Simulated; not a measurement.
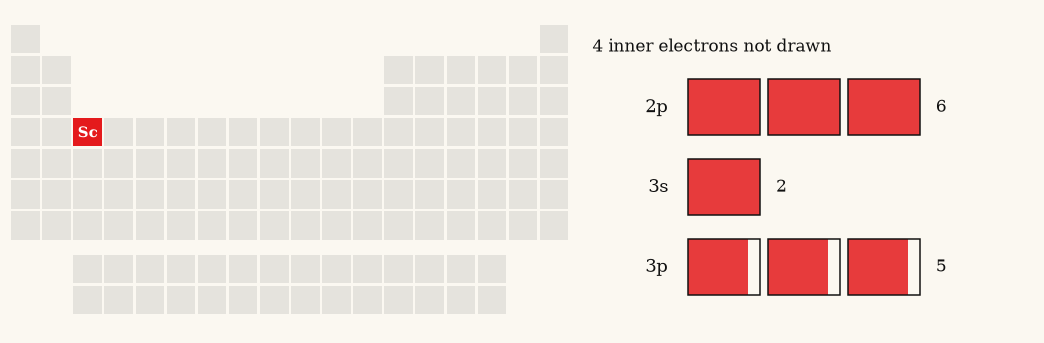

*Left, the place of scandium in the periodic table; right, the outer shells as the input fills them: a box for each of the 2l + 1 orbitals, shaded by the share of the shell that is filled, with the electron count at the right.*

Sc⁴⁺: atomic calculation

System: the Sc⁴⁺ ion in the configuration [Ne] 3s2 3p5 (3p1/2: 2, 3p3/2: 3).
Method: Dirac Kohn-Sham, PBE, spin-unpolarised, spherical densities, point nucleus (the in-house radial solver).

Input file:
```
Z 21
configuration [Ne] 3s2 3p5
relativity Dirac
functional pbe,pbe
spin unpolarised
j_filling energy
nucleus point
c 137.035999084
```

Energies in input and log are in hartree, lengths in bohr.

Hardware: 1 thread of Arm Neoverse V2, 23 GiB of memory available, shared host.

Launched within a batch (the task file carries these settings):
```bash
python <driver script> task.json out
```

Output:
```
1s1/2   1   2.0000        -163.66206067
2s1/2   1   2.0000         -19.49554552
2p1/2   1   2.0000         -16.45061011
2p3/2   1   4.0000         -16.27970047
3s1/2   1   2.0000          -3.88209078
3p1/2   1   2.0000          -3.07792806
3p3/2   1   3.0000          -3.05635526
Etot -759.7176473743098
Ekin 766.5424991823124
Encl -1772.179647149197
Eh 283.28522629089065
Exc -37.36572569831587
err 3.6345565054214187e-09
it 13
```

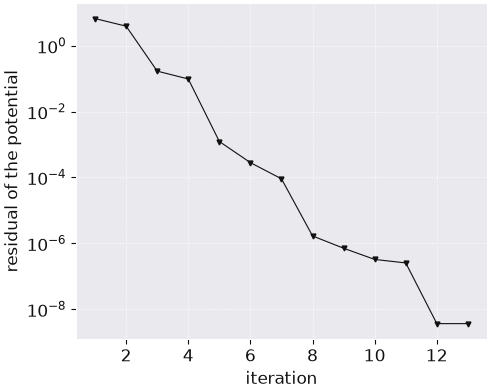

*Convergence: residual of the potential against the iteration.*

The residual falls almost steadily, with no more than small rises or pauses. It goes from 6.7 to 3.6×10⁻⁹ in 13 steps.

Orbitals:

| orbital | occupation | energy (eV) | ⟨r⟩ (bohr) | outer maximum (bohr) |
| --- | --- | --- | --- | --- |
| 1s | 2 | −4453.5 | 0.07304 | 0.0478 |
| 2s | 2 | −530.501 | 0.3430 | 0.284 |
| 2p1/2 | 2 | −447.644 | 0.3055 | 0.231 |
| 2p3/2 | 4 | −442.993 | 0.3081 | 0.233 |
| 3s | 2 | −105.637 | 1.032 | 0.910 |
| 3p1/2 | 2 | −83.755 | 1.085 | 0.936 |
| 3p3/2 | 3 | −83.168 | 1.092 | 0.941 |

Slater integrals of the outer shells (hartree):

| integral | value |
| --- | --- |
| F0(3p3/2,3p3/2) | 0.8259 |
| F2(3p3/2,3p3/2) | 0.4190 |
| F0(3p3/2,3p1/2) | 0.8283 |
| F2(3p3/2,3p1/2) | 0.4201 |
| G0(3p3/2,3p1/2) | 0.8277 |
| G2(3p3/2,3p1/2) | 0.4200 |
| F0(3p3/2,3s1/2) | 0.8478 |
| G1(3p3/2,3s1/2) | 0.5664 |
| F0(3p3/2,2p3/2) | 1.1158 |
| F2(3p3/2,2p3/2) | 0.2214 |
| G0(3p3/2,2p3/2) | 0.0883 |
| G2(3p3/2,2p3/2) | 0.0913 |
| F0(3p1/2,3p1/2) | 0.8306 |
| F2(3p1/2,3p1/2) | 0.4212 |
| F0(3p1/2,3s1/2) | 0.8503 |
| G1(3p1/2,3s1/2) | 0.5680 |
| F0(3p1/2,2p3/2) | 1.1215 |
| F2(3p1/2,2p3/2) | 0.2233 |
| G0(3p1/2,2p3/2) | 0.0871 |
| G2(3p1/2,2p3/2) | 0.0913 |

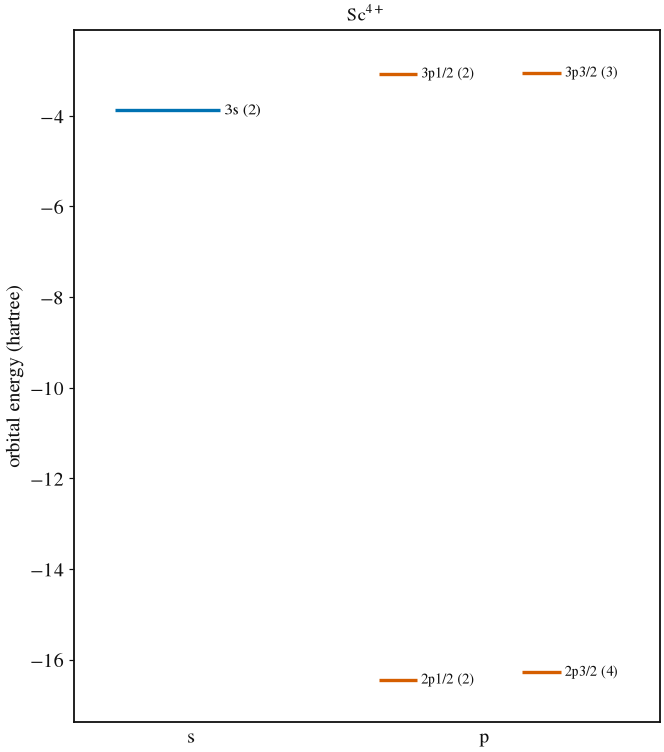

*The outer levels are drawn by angular momentum (occupations in brackets, the lower j at the left of each column).*

The highest occupied level is 3p3/2 at −3.06 hartree. From the top down the occupied levels run 3p3/2 (−3.06 hartree), 3p1/2 (−3.08 hartree), 3s (−3.88 hartree), 2p3/2 (−16.28 hartree), 2p1/2 (−16.45 hartree). Spin-orbit splittings: 3p 0.0216 hartree, 2p 0.171 hartree. The semi-empirical ionisation energy (NIST) is 92.0 eV; minus the highest level, 83.2 eV, lies 9.6 % below it.

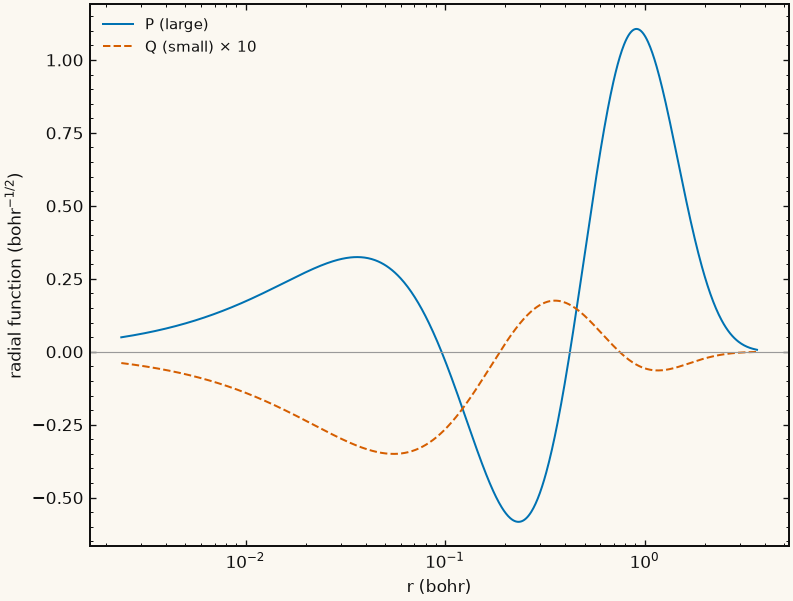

*The large and small radial components of the 3s1/2 spinor.*

The spinor has κ = −1: the large component has l = 0 and 2 radial nodes (r = 0.0960 and 0.423 bohr), the small one has l = 1. The small component carries 0.021 % of the norm; ⟨r⟩ = 1.03 bohr and the eigenvalue is −105.6 eV.

Summary:

- outcome: converged
- total energy: −759.717647 hartree
- kinetic energy: 766.542499 hartree
- electron–nucleus energy: −1772.1796 hartree
- Hartree energy: 283.285226 hartree
- exchange–correlation energy: −37.365726 hartree
- radius at density 0.001 e/bohr³: 2.59 bohr
- SCF iterations: 13

The run behind this took 0.06 s on one thread of Arm Neoverse V2. The machine was shared with other jobs, which can slow a run.
